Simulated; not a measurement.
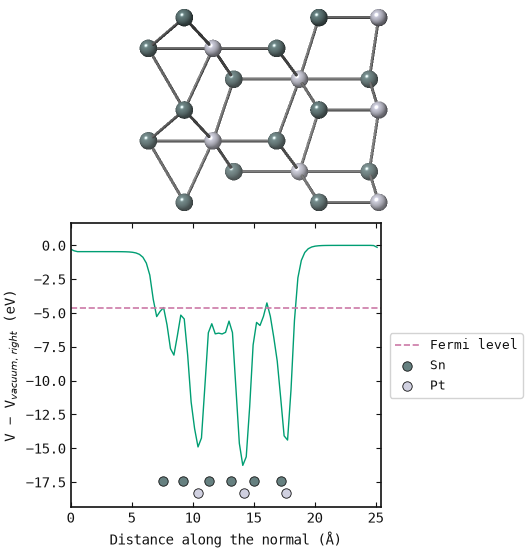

Plane-averaged electrostatic potential energy of an electron across the slab; circles at the bottom mark the heights of the atoms. The structure is drawn too.

Structure: a (111) slab cut from Sn2Pt (Fm-3m), ended by Pt above and Sn below, 9 atoms in the cell; a = 4.63 Å, b = 4.63 Å, c = 25.41 Å, α = 90.00°, β = 90.00°, γ = 120.00°.

DFT PBE, scalar-relativistic, plane waves, PAW, no spin polarisation, 9×9×1 k mesh, 420 eV cutoff, Gaussian smearing of 0.1 eV.

Q: Read off the work function of each face.

A: The work function is 4.66 eV at the right face and 4.19 eV at the left.

Q: Do the two faces differ, and what does that say about the slab's dipole?

A: The vacuum level is 0.46 eV higher at the right than at the left, so the slab carries a dipole along its normal; the ramp in the vacuum, at or near the edge of the plot, is the dipole correction that keeps each side flat.

Spin-orbit coupling is left out, which matters for Pt.

A run of the PBE single point behind this (9 atoms in its input) took 96 s of wall time on 4 threads of Arm Neoverse V2, with a peak memory of 1.9 GiB. The host was shared with other jobs. The program was a development build.
